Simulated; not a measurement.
**AlB+ (quartet): from Hartree-Fock to the top rungs, cc-pVDZ**

Aim: climb from Hartree-Fock through coupled cluster for AlB+ (quartet) at one geometry and basis, and see what each rung misses.

Program: an electronic-structure code, Gaussian basis. Level of theory: cc-pVDZ, core rule «outside noble gas», up to 6 orbitals frozen. These are calculated values, not measurements.

Plan: UHF; CCSD(T) on ROHF; CCSD(T) on UHF; BCCD(T) on ROHF; CISD; CCSDT(Q) on ROHF; CCSDT(Q) on UHF; CISDTQ; Full CI.

17 further runs of the same task are left out: 2 for a known fault of the program, 5 that didn't finish, 10 set aside as unsound or not needed.

### Step 1. The geometry

The geometry is a PBE0/def2-TZVP stationary point (not a proven minimum) of the parent state, kept for this charge and spin.

2 atoms, charge 1, spin multiplicity 4.

Atoms are counted from 1 here; the program's logs count them from 0.

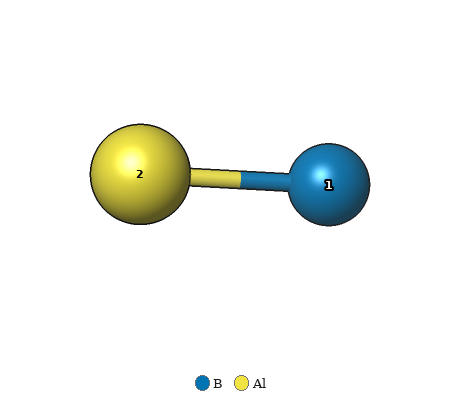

The structure; boron blue, aluminium yellow; atoms are numbered from 1 in the order of the file.

In the tables R marks a restricted open-shell determinant and U an unrestricted one; energies count from the table's Hartree-Fock row.

### Step 2. UHF

Input file in.yaml:

```yaml
crystal:
  periodic: [false, false, false]
  atoms:
    - {symbol: B, position_ang: [0.000000, 0.000000, 0.000000]}
    - {symbol: Al, position_ang: [0.000000, 0.000000, 2.023407]}
basis:
  gaussian: {orbitals: cc-pVDZ}
total_charge: 1
magnetization: {spin_polarized: true, initial_magnetization: 3}
hamiltonian: {xc: hf}
output: {orbitals: {seedname: orbitals}}
```

Started as:

```bash
> dft run in.yaml --threads 1 --pin off --events-out ev --progress --plain --max-ram 2393MiB
```

Output:

```text
Functional definition: HF
  name "HF"
  cite "Fock, Z. Phys. 61, 126 (1930) doi:10.1007/BF01340294"
  parent pbe
  exchange = exact_x
  correlation = 0
315 factors; integrals over basis functions are off by at most 8.9e-4 eV
mean field evaluation 1: about -7240.8401 eV, gradient 9.0e0 eV
mean field evaluation 2: about -7240.9895 eV, gradient 8.7e0 eV
mean field evaluation 4: about -7242.0120 eV, gradient 1.7e0 eV
mean field evaluation 8: about -7242.1921 eV, gradient 2.9e-1 eV
mean field evaluation 16: about -7242.2011 eV, gradient 2.4e-5 eV
mean field evaluation 32: about -7242.9704 eV, gradient 5.7e-5 eV
mean field evaluation 64: about -7242.2716 eV, gradient 5.2e-1 eV
mean field -7242.97044600 eV, -266.1742544287 hartree, gradient 1.3e-6 eV, S^2 3.756793; 3 other end points of the search recorded, 0 dependent functions left out
reference -7242.97044600 eV, -266.1742544287 hartree; 10, 7 occupied and 22, 25 virtual orbitals, 315 factors
Total energy: -7242.97044600 eV, -266.1742544287 hartree
```

Wall time 0.57 s (1 thread of Intel Xeon Platinum 8488C, shared host).

From the report: ⟨S²⟩ of the determinant 3.757 (pure quartet: 3.75).

### Step 3. CCSD(T) on ROHF

Input file in.yaml:

```yaml
crystal:
  periodic: [false, false, false]
  atoms:
    - {symbol: B, position_ang: [0.000000, 0.000000, 0.000000]}
    - {symbol: Al, position_ang: [0.000000, 0.000000, 2.023407]}
basis:
  gaussian: {orbitals: cc-pVDZ}
total_charge: 1
magnetization: {spin_polarized: false, initial_magnetization: 3}
correlation: {method: ccsd_t, electrons: outside_noble_gas}
```

Launched as before.

Output, cut to the lines that bear on the results:

```text
Functional definition: HF
  name "HF"
  cite "Fock, Z. Phys. 61, 126 (1930) doi:10.1007/BF01340294"
  parent pbe
[...]
315 factors; integrals over basis functions are off by at most 8.9e-4 eV
[...]
mean field -7242.91280525 eV, -266.1721361702 hartree, gradient 1.2e-6 eV, S^2 3.750000; 13 other end points of the search recorded, 0 dependent functions left out
[...]
determinant -7242.91280525 eV, -266.1721361702 hartree, with singles and doubles -7244.82744579 eV, -266.2424979122 hartree
determinant -7241.82451960 eV, -266.1321424103 hartree, with singles and doubles -7244.45547129 eV, -266.2288281017 hartree
determinant -7239.44443058 eV, -266.0446757523 hartree, with singles and doubles -7241.60662379 eV, -266.1241348870 hartree
determinant -7242.91280525 eV, -266.1721361702 hartree, with singles and doubles -7244.82765650 eV, -266.2425056559 hartree
determinant -7241.82451960 eV, -266.1321424103 hartree, with singles and doubles -7244.45624017 eV, -266.2288563574 hartree
6 core orbitals not correlated: weight in the atoms' cores, before any rotation towards them, 1.000 or more for the frozen orbitals, at most 0.000 for the correlated occupied ones
reference -7242.91280525 eV, -266.1721361702 hartree; 4, 1 occupied and 22, 25 virtual orbitals, 315 factors
second order -1.33917055 eV of doubles, -0.03518116 eV of singles
cycle   1  -1.91485002 eV  change    1.2e-6 eV  update   2.0e-6
perturbative correction -0.06451505 eV, -0.0023708843 hartree
Total energy: -7244.89217031 eV, -266.2448764947 hartree
```

Wall time 1.9 s (1 thread of Intel Xeon Platinum 8488C, shared host).

From the report: correlation -1.9794 eV; T1 0.033; largest double amplitude 0.08.

### Step 4. CCSD(T) on UHF

Edit in.yaml of step 3 so:

```diff
@@ -8,3 +8,3 @@
 total_charge: 1
-magnetization: {spin_polarized: false, initial_magnetization: 3}
+magnetization: {spin_polarized: true, initial_magnetization: 3}
 correlation: {method: ccsd_t, electrons: outside_noble_gas}
```

The command is unchanged.

Output, cut to the lines that bear on the results:

```text
Functional definition: HF
  name "HF"
  cite "Fock, Z. Phys. 61, 126 (1930) doi:10.1007/BF01340294"
  parent pbe
[...]
315 factors; integrals over basis functions are off by at most 8.9e-4 eV
[...]
mean field -7242.97044600 eV, -266.1742544287 hartree, gradient 2.6e-7 eV, S^2 3.756793; 10 other end points of the search recorded, 0 dependent functions left out
determinant -7242.97044600 eV, -266.1742544287 hartree, with singles and doubles -7244.82947129 eV, -266.2425723481 hartree
determinant -7242.20113571 eV, -266.1459827972 hartree, with singles and doubles -7244.46923333 eV, -266.2293338472 hartree
determinant -7239.94748293 eV, -266.0631625851 hartree, with singles and doubles -7241.60872146 eV, -266.1242119748 hartree
determinant -7242.97044600 eV, -266.1742544287 hartree, with singles and doubles -7244.82982930 eV, -266.2425855049 hartree
determinant -7242.20113571 eV, -266.1459827972 hartree, with singles and doubles -7244.46930174 eV, -266.2293363612 hartree
6 core orbitals not correlated: weight in the atoms' cores, before any rotation towards them, 1.000 or more for the frozen orbitals, at most 0.000 for the correlated occupied ones
reference -7242.97044600 eV, -266.1742544287 hartree; 4, 1 occupied and 22, 25 virtual orbitals, 315 factors
second order -1.31699724 eV of doubles, -0.00000000 eV of singles
cycle   1  -1.85938175 eV  change    1.6e-6 eV  update   2.3e-6
perturbative correction -0.06278751 eV, -0.0023073983 hartree
Total energy: -7244.89261525 eV, -266.2448928459 hartree
```

It took 2 s on 1 thread of Intel Xeon Platinum 8488C, shared host.

From the report: ⟨S²⟩ of the determinant 3.757 (pure quartet: 3.75); correlation -1.9222 eV; T1 0.034; largest double amplitude 0.08.

### Step 5. BCCD(T) on ROHF

Edit in.yaml of step 4 so:

```diff
@@ -8,3 +8,3 @@
 total_charge: 1
-magnetization: {spin_polarized: true, initial_magnetization: 3}
-correlation: {method: ccsd_t, electrons: outside_noble_gas}
+magnetization: {spin_polarized: false, initial_magnetization: 3}
+correlation: {method: bccd_t, electrons: outside_noble_gas}
```

Same command.

Output, cut to the lines that bear on the results:

```text
Functional definition: HF
  name "HF"
  cite "Fock, Z. Phys. 61, 126 (1930) doi:10.1007/BF01340294"
  parent pbe
[...]
315 factors; integrals over basis functions are off by at most 8.9e-4 eV
[...]
mean field -7242.91280525 eV, -266.1721361702 hartree, gradient 1.2e-6 eV, S^2 3.750000; 13 other end points of the search recorded, 0 dependent functions left out
[...]
determinant -7242.91280525 eV, -266.1721361702 hartree, with singles and doubles -7244.82744579 eV, -266.2424979122 hartree
determinant -7241.82451960 eV, -266.1321424103 hartree, with singles and doubles -7244.45547129 eV, -266.2288281017 hartree
determinant -7239.44443058 eV, -266.0446757523 hartree, with singles and doubles -7241.60662379 eV, -266.1241348870 hartree
determinant -7242.91280525 eV, -266.1721361702 hartree, with singles and doubles -7244.82765650 eV, -266.2425056559 hartree
determinant -7241.82451960 eV, -266.1321424103 hartree, with singles and doubles -7244.45624017 eV, -266.2288563574 hartree
6 core orbitals not correlated: weight in the atoms' cores, before any rotation towards them, 1.000 or more for the frozen orbitals, at most 0.000 for the correlated occupied ones
reference -7242.91280525 eV, -266.1721361702 hartree; 4, 1 occupied and 22, 25 virtual orbitals, 315 factors
second order -1.33917055 eV of doubles, -0.03518116 eV of singles
cycle   1  -1.91686082 eV  change   -2.0e-3 eV  update   6.7e-3
[...]
cycle   9  -1.91465554 eV  change    3.1e-6 eV  update   4.7e-6
perturbative correction -0.06565334 eV, -0.0024127159 hartree
Total energy: -7244.89311413 eV, -266.2449111793 hartree
```

It took 2.1 s on 1 thread of Intel Xeon Platinum 8488C, shared host.

From the report: correlation -1.9803 eV; largest double amplitude 0.08.

### Step 6. CISD

Edit in.yaml of step 5 so:

```diff
@@ -9,2 +9,2 @@
 magnetization: {spin_polarized: false, initial_magnetization: 3}
-correlation: {method: bccd_t, electrons: outside_noble_gas}
+correlation: {active_space: {ras: {orbitals: [1, 3, 22], electrons: 5, max_holes: 2, max_particles: 2}, fixed_orbitals: true}}
```

Launched as before.

Output, cut to the lines that bear on the results:

```text
Functional definition: HF
  name "HF"
  cite "Fock, Z. Phys. 61, 126 (1930) doi:10.1007/BF01340294"
  parent pbe
[...]
315 factors; integrals over basis functions are off by at most 8.9e-4 eV
[...]
mean field -7242.91280525 eV, -266.1721361702 hartree, gradient 1.2e-6 eV, S^2 3.750000; 11 other end points of the search recorded, 0 dependent functions left out
reference -7242.91280525 eV, -266.1721361702 hartree; 10, 7 occupied and 22, 25 virtual orbitals, 315 factors
state -7244.82849826 eV, -266.2425365898 hartree
Total energy: -7244.82849826 eV, -266.2425365898 hartree
```

Run time: 0.97 s. Hardware: 1 thread of Intel Xeon Platinum 8488C, shared host.

From the report: 2,112 determinants.

### Step 7. CCSDT(Q) on ROHF

Edit in.yaml of step 6 so:

```diff
@@ -9,2 +9,2 @@
 magnetization: {spin_polarized: false, initial_magnetization: 3}
-correlation: {active_space: {ras: {orbitals: [1, 3, 22], electrons: 5, max_holes: 2, max_particles: 2}, fixed_orbitals: true}}
+correlation: {method: ccsdt_q, electrons: outside_noble_gas}
```

The command is unchanged.

Output, cut to the lines that bear on the results:

```text
Functional definition: HF
  name "HF"
  cite "Fock, Z. Phys. 61, 126 (1930) doi:10.1007/BF01340294"
  parent pbe
[...]
576 factors; integrals over basis functions are off by at most 1.9e-7 eV
[...]
mean field -7242.91282470 eV, -266.1721368852 hartree, gradient 1.9e-6 eV, S^2 3.750000; 13 other end points of the search recorded, 0 dependent functions left out
[...]
determinant -7242.91282470 eV, -266.1721368852 hartree, with singles and doubles -7244.82746506 eV, -266.2424986207 hartree
determinant -7241.82454697 eV, -266.1321434162 hartree, with singles and doubles -7244.45549475 eV, -266.2288289636 hartree
determinant -7239.44446101 eV, -266.0446768703 hartree, with singles and doubles -7241.60662433 eV, -266.1241349069 hartree
determinant -7242.91282470 eV, -266.1721368852 hartree, with singles and doubles -7244.82767554 eV, -266.2425063554 hartree
determinant -7241.82454697 eV, -266.1321434162 hartree, with singles and doubles -7244.45626416 eV, -266.2288572389 hartree
[...]
6 core orbitals not correlated: weight in the atoms' cores, before any rotation towards them, 1.000 or more for the frozen orbitals, at most 0.000 for the correlated occupied ones
reference -7242.91282470 eV, -266.1721368852 hartree; 4, 1 occupied and 22, 25 virtual orbitals, 576 factors
second order -1.33917571 eV of doubles, -0.03518119 eV of singles
cycle   1  -1.71321960 eV  change   -3.4e-1 eV  update   6.3e-2
[...]
cycle  16  -2.00701879 eV  change   -2.7e-7 eV  update   3.2e-7
perturbative correction -0.00229279 eV, -0.0000842585 hartree
Total energy: -7244.92213629 eV, -266.2459777239 hartree
```

Run time: 7 s. Hardware: 1 thread of Intel Xeon Platinum 8488C, shared host.

From the report: correlation -2.0093 eV; T1 0.036; largest double amplitude 0.09.

### Step 8. CCSDT(Q) on UHF

Edit in.yaml of step 7 so:

```diff
@@ -8,3 +8,3 @@
 total_charge: 1
-magnetization: {spin_polarized: false, initial_magnetization: 3}
+magnetization: {spin_polarized: true, initial_magnetization: 3}
 correlation: {method: ccsdt_q, electrons: outside_noble_gas}
```

Same command.

Output, cut to the lines that bear on the results:

```text
Functional definition: HF
  name "HF"
  cite "Fock, Z. Phys. 61, 126 (1930) doi:10.1007/BF01340294"
  parent pbe
[...]
576 factors; integrals over basis functions are off by at most 1.9e-7 eV
[...]
mean field -7242.97046552 eV, -266.1742551463 hartree, gradient 2.6e-7 eV, S^2 3.756793; 10 other end points of the search recorded, 0 dependent functions left out
determinant -7242.97046552 eV, -266.1742551463 hartree, with singles and doubles -7244.82948990 eV, -266.2425730318 hartree
determinant -7242.20116085 eV, -266.1459837210 hartree, with singles and doubles -7244.46925520 eV, -266.2293346511 hartree
determinant -7239.94751180 eV, -266.0631636459 hartree, with singles and doubles -7241.60874631 eV, -266.1242128880 hartree
determinant -7242.97046552 eV, -266.1742551463 hartree, with singles and doubles -7244.82984835 eV, -266.2425862049 hartree
determinant -7242.20116085 eV, -266.1459837210 hartree, with singles and doubles -7244.46932506 eV, -266.2293372181 hartree
6 core orbitals not correlated: weight in the atoms' cores, before any rotation towards them, 1.000 or more for the frozen orbitals, at most 0.000 for the correlated occupied ones
reference -7242.97046552 eV, -266.1742551463 hartree; 4, 1 occupied and 22, 25 virtual orbitals, 576 factors
second order -1.31700270 eV of doubles, -0.00000000 eV of singles
cycle   1  -1.64989802 eV  change   -3.3e-1 eV  update   6.3e-2
[...]
cycle  16  -1.95024452 eV  change   -2.4e-7 eV  update   3.0e-7
perturbative correction -0.00231119 eV, -0.0000849348 hartree
Total energy: -7244.92302124 eV, -266.2460102455 hartree
```

It took 4.7 s on 1 thread of Intel Xeon Platinum 8488C, shared host.

From the report: ⟨S²⟩ of the determinant 3.757 (pure quartet: 3.75); correlation -1.9526 eV; T1 0.037; largest double amplitude 0.09.

### Step 9. CISDTQ

Input file in.yaml:

```yaml
crystal:
  periodic: [false, false, false]
  atoms:
    - {symbol: B, position_ang: [0.000000, 0.000000, 0.000000]}
    - {symbol: Al, position_ang: [0.000000, 0.000000, 2.023407]}
basis:
  gaussian: {orbitals: cc-pVDZ}
total_charge: 1
magnetization: {spin_polarized: false, initial_magnetization: 3}
correlation: {active_space: {ras: {orbitals: [1, 3, 22], electrons: 5, max_holes: 4, max_particles: 4}, fixed_orbitals: true}}
```

Launched as before.

Output, cut to the lines that bear on the results:

```text
Functional definition: HF
  name "HF"
  cite "Fock, Z. Phys. 61, 126 (1930) doi:10.1007/BF01340294"
  parent pbe
[...]
315 factors; integrals over basis functions are off by at most 8.9e-4 eV
[...]
mean field -7242.91280525 eV, -266.1721361702 hartree, gradient 1.2e-6 eV, S^2 3.750000; 11 other end points of the search recorded, 0 dependent functions left out
reference -7242.91280525 eV, -266.1721361702 hartree; 10, 7 occupied and 22, 25 virtual orbitals, 315 factors
state -7244.92279296 eV, -266.2460018563 hartree
Total energy: -7244.92279296 eV, -266.2460018563 hartree
```

Wall time 5.5 s (1 thread of Intel Xeon Platinum 8488C, shared host).

From the report: 56,821 determinants.

### Step 10. Full CI

Edit in.yaml of step 9 so:

```diff
@@ -9,2 +9,2 @@
 magnetization: {spin_polarized: false, initial_magnetization: 3}
-correlation: {active_space: {ras: {orbitals: [1, 3, 22], electrons: 5, max_holes: 4, max_particles: 4}, fixed_orbitals: true}}
+correlation: {method: fci, electrons: outside_noble_gas}
```

The command is unchanged.

Output, cut to the lines that bear on the results:

```text
Functional definition: HF
  name "HF"
  cite "Fock, Z. Phys. 61, 126 (1930) doi:10.1007/BF01340294"
  parent pbe
[...]
576 factors; integrals over basis functions are off by at most 1.9e-7 eV
[...]
mean field -7242.91282470 eV, -266.1721368852 hartree, gradient 1.9e-6 eV, S^2 3.750000; 11 other end points of the search recorded, 0 dependent functions left out
[...]
determinant -7242.91282470 eV, -266.1721368852 hartree, with singles and doubles -7244.82750597 eV, -266.2425001238 hartree
determinant -7241.82454697 eV, -266.1321434162 hartree, with singles and doubles -7244.45545495 eV, -266.2288275011 hartree
determinant -7242.91282470 eV, -266.1721368852 hartree, with singles and doubles -7244.82771684 eV, -266.2425078734 hartree
determinant -7241.82454697 eV, -266.1321434162 hartree, with singles and doubles -7244.45622292 eV, -266.2288557235 hartree
6 core orbitals not correlated: weight in the atoms' cores, before any rotation towards them, 1.000 or more for the frozen orbitals, at most 0.000 for the correlated occupied ones
reference -7242.91282470 eV, -266.1721368852 hartree; 4, 1 occupied and 22, 25 virtual orbitals, 576 factors
state -7244.92310470 eV, -266.2460133124 hartree
Total energy: -7244.92310470 eV, -266.2460133124 hartree
```

It took 8.5 s on 1 thread of Intel Xeon Platinum 8488C, shared host.

From the report: 97,148 determinants, symmetry B2.

### Step 11. Natural occupations

Natural occupations of the FCI state about the gap (report; correlated orbitals 1 to 10): 1.916, 0.997, 0.983, 0.974, 0.033, 0.031, 0.022, 0.010, 0.006, 0.006. The count of effectively unpaired electrons, Σ n²(2 − n)², is 3.03; a single determinant of this spin has 3.

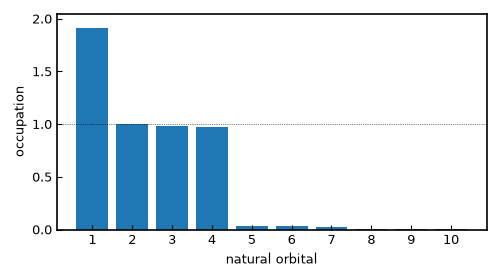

Natural occupations of the FCI state.

### Step 12. The ladder

The yardstick is full CI for this spin, exact in this basis with these frozen cores. Rows without a time come out of other runs: HF, MP2 and CCSD of CCSD(T), CCSDT of CCSDT(Q).

```
   method  energy from the lowest RHF (kcal/mol)  from FCI (kcal/mol)    time
      RHF                                   0.00               +46.36        
      UHF                                  -1.33               +45.03        
     RMP2                                 -31.69               +14.67        
     UMP2                                 -31.70               +14.66        
     CISD                                 -44.18                +2.18  0.97 s
    RCCSD                                 -44.16                +2.20        
    UCCSD                                 -44.21                +2.15        
 RCCSD(T)                                 -45.65                +0.71   1.9 s
 UCCSD(T)                                 -45.66                +0.70     2 s
  BCCD(T)                                 -45.67                +0.69   2.1 s
   RCCSDT                                 -46.28                +0.08        
   UCCSDT                                 -46.30                +0.06        
   CISDTQ                                 -46.35                +0.01   5.5 s
RCCSDT(Q)                                 -46.34                +0.02     7 s
UCCSDT(Q)                                 -46.36                 0.00   4.7 s
      FCI                                 -46.36                    0   8.5 s
```

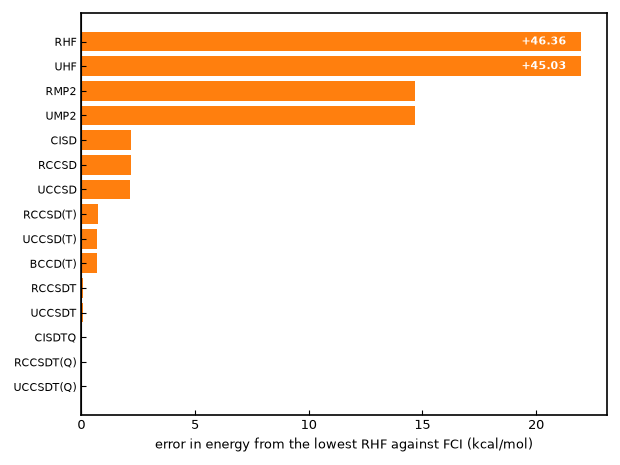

Deviations from FCI, method by method. Bars with a number in them are cut short.

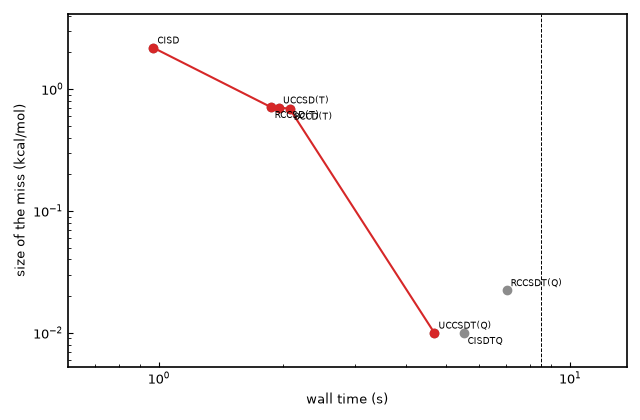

Miss against cost. Red marks the levels that no quicker level drawn beats (of those quicker than the yardstick), and the dashed line is the time of FCI. Misses under 0.01 kcal/mol are drawn at that value. Times are from a shared host.

### Step 13. What came out

| quantity | value |
| --- | --- |
| FCI below the RHF energy | -2.0103 eV |
| RMP2 from FCI | +14.67 kcal/mol |
| UMP2 from FCI | +14.66 kcal/mol |
| RCCSD from FCI | +2.20 kcal/mol |
| RCCSD(T) from FCI | +0.71 kcal/mol |
| UCCSD(T) from FCI | +0.70 kcal/mol |
| RCCSDT(Q) from FCI | +0.02 kcal/mol |
| UCCSDT(Q) from FCI | 0.00 kcal/mol |
| levels within 1 kcal/mol (43 meV) | RCCSD(T), UCCSD(T), BCCD(T), RCCSDT, UCCSDT, CISDTQ, RCCSDT(Q), UCCSDT(Q) |
| T1 diagnostic | 0.033 |
| effectively unpaired electrons | 3.03 |

In words: RCCSD(T) misses by +0.71 kcal/mol, 1.5 % of the correlation energy. One determinant dominates. These misses are within one basis, not against nature; the frozen cores of restricted and unrestricted runs differ, which can shift their rows.

UCCSDT(Q) reaches 0.00 kcal/mol from the reference in 4.7 s, where FCI took 8.5 s; the quickest level in the cost chart, CISD, takes 0.97 s and misses by 2.18 kcal/mol.
